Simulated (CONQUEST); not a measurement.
## PbS: band-structure run

PbS (P-6m2, 4 atoms in the cell), computed with Kohn-Sham DFT of a periodic cell, SOGGA, PseudoDojo NC PBEsol, no spin polarisation (CONQUEST 1.3).

The structure derives from a Materials Project entry. It belongs to a series of runs on one base structure; here: volume scaled by 1.08.

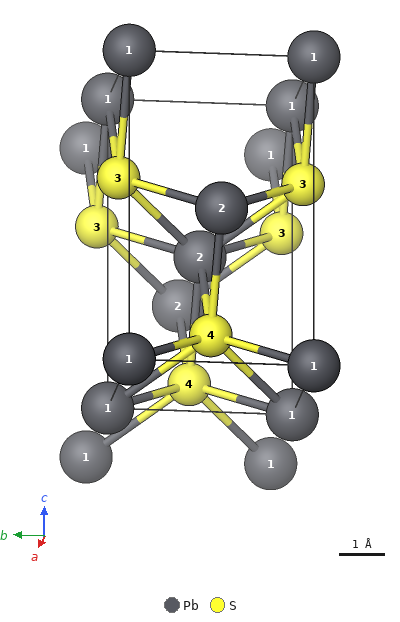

Fig. 1: The structure as given in the input (ball-and-stick view of the cell of the calculation, repeated 2 × 1 × 1, seen at an oblique angle; atoms are numbered from 1 in the order of the input). Near neighbours in the crystal (not all of them lie inside the picture): Pb has 6 S at 3.11 Å; S has 6 Pb at 3.11 Å.

Input file:
```
IO.Title PbS
IO.Coordinates coords.dat
IO.FractionalAtomicCoords F
IO.Iprint 2
IO.Iprint_init 1
General.NumberOfSpecies 2
General.PseudopotentialType hamann
General.FunctionalType -150130
General.DifferentFunctional T
AtomMove.TypeOfRun static
AtomMove.FullStress T
Grid.GridCutoff 120
DM.SolutionMethod diagon
Diag.MPMesh F
Diag.kT 0.00099223
minE.SCTolerance 1e-6
SC.MaxIters 100
minE.SelfConsistent F
General.LoadRho T
Diag.KspaceLines T
Diag.NumKptLines 12
Diag.NumKpts 8
IO.writeDOS T
%block ChemicalSpeciesLabel
1 207.200 Pb
2 32.070 S
%endblock
%block Diag.KpointLines
0.000000 0.000000 0.000000
0.500000 0.000000 0.000000
0.500000 0.000000 0.000000
0.500000 0.500000 0.000000
0.500000 0.500000 0.000000
0.000000 0.500000 0.000000
0.000000 0.500000 0.000000
0.000000 0.000000 0.000000
0.000000 0.000000 0.000000
0.000000 0.000000 0.500000
0.000000 0.000000 0.500000
0.500000 0.000000 0.500000
0.500000 0.000000 0.500000
0.500000 0.500000 0.500000
0.500000 0.500000 0.500000
0.000000 0.500000 0.500000
0.000000 0.500000 0.500000
0.000000 0.000000 0.500000
0.000000 0.500000 0.000000
0.000000 0.500000 0.500000
0.500000 0.000000 0.500000
0.500000 0.000000 0.000000
0.500000 0.500000 0.000000
0.500000 0.500000 0.500000
%endblock
```

Machine: 1 thread of Intel Xeon (Sapphire Rapids), 16 GiB of memory available, shared host.

Launch command:
```bash
Conquest (self-consistent run, then this one in the same folder)
```

Output:
```
Simulation cell dimensions:     7.3446 a0 x     7.9292 a0 x    13.7338 a0

      Atomic coordinates (a0)
         Atom         X         Y         Z  Species
            1    0.0000    0.0000    0.0000        1
            2    0.0000    3.9646    6.8669        1
            3    3.6723    0.0000    9.1559        2
            4    3.6723    3.9646    2.2890        2
    Using
        This calculation includes non-local pseudopotentials,
         with a maximum core radius of      7.54117217

    Job title: PbS
    Job to be run: static calculation

    Ground state search:
      Support functions represented with PAO basis
      1:1 PAO to SF mapping
      Non-spin-polarised electrons
      Solving for the K matrix using diagonalisation
      Using Fermi-Dirac smearing

    Integration grid size:     40 x   40 x   72

    Integration grid spacing:  0.184 a0 x 0.198 a0 x 0.191 a0

    Number of species:  2
    --------------------------------------------------------
    |   #  mass (au)  Charge (e)  SF Rad (a0)  NSF  Label  |
    --------------------------------------------------------
    |   1    207.200      14.000        7.929   13  Pb     |
    |   2     32.070       6.000        6.343    8  S      |
    --------------------------------------------------------

    LibXC version:  6. 2. 2
    Using the GGA functional Second-order generalized gradient approximation
    Using the GGA functional Perdew, Burke & Ernzerhof

           radial cut-off to be used is taken to be max PAO cut-off radius for this species:    7.541172

           greatest ang. mom. for making density from PAOs:  2

           radial cut-off to be used is taken to be max PAO cut-off radius for this species:    6.083497

           greatest ang. mom. for making density from PAOs:  1
    Minimum blocs/proc is     1800. Maximum blocs/proc is     1800
    set_atom_dens: In set_atomic_density, electrons :      40.000000000000
 matrix_size & matrix_size_padH =           42          42

    Screened ion int: energy:    -123.183477325980 Ha

          Harris-Foulkes Energy            :      -162.303766813837342 Ha
          GroundState Energy (E-(1/2)TS)   :      -162.303796656922771 Ha
          Free Energy (E-TS)               :      -162.303826500008199 Ha
          DFT Total Energy                 :      -162.247074865117099 Ha
          Total number of electrons        :        40.000057702084241
      | Number of electrons      =        40.000058
      |* band energy as 2Tr[K.H] =       -22.672120834425584 Ha
      |  screened ion-ion energy =      -123.183477325979936 Ha
      |  Ha correction           =         0.644957237507250 Ha
      |  XC correction           =       -17.093125890939088 Ha
      | GS Energy as E-(1/2)TS   =      -162.303796656922771 Ha
      | Free Energy as E-TS      =      -162.303826500008199 Ha
      |* Harris-Foulkes energy   =      -162.303766813837342 Ha
      |* DFT total energy        =      -162.247074865117099 Ha
      |  estimated accuracy      =        -0.056691948720243 Ha
    get_E_and_F: Change in energy during last step of electronic optimisation:  0.00000E+00

    BIBLIOGRAPHY: Please consider citing the following references in the conquest.bib file

    CONQUEST:         Bowler2002pt, Miyazaki2004, Nakata2020
    Basis:            Bowler2019
    DM:               Bowler:2006xr
    Pseudopotentials: Hamann2013, Bowler2019
    XC references from LibXC:
      J. P. Perdew, K. Burke, and M. Ernzerhof.,  Phys. Rev. Lett. 77, 3865 (1996)

    Warnings written to file Conquest_warnings; please check
```

Results in brief:

- outcome: converged
- space group (tolerance 0.01 Å): P-6m2 (187)
- electrons treated: 40
- Fermi energy of the self-consistent step: −4.307 eV
- gap on the band path: 0.00 eV
- wall time: 4.3 s
- peak memory: 0.26 GiB

Remarks:

Further notes kept with the run: read_and_write: Functional in input file differs to pseudopotential but proceeding: -150130 -116133. Points of doubt noted for this run: potential of other functional; small atomic basis. Spin–orbit coupling is left out, which matters for Pb.
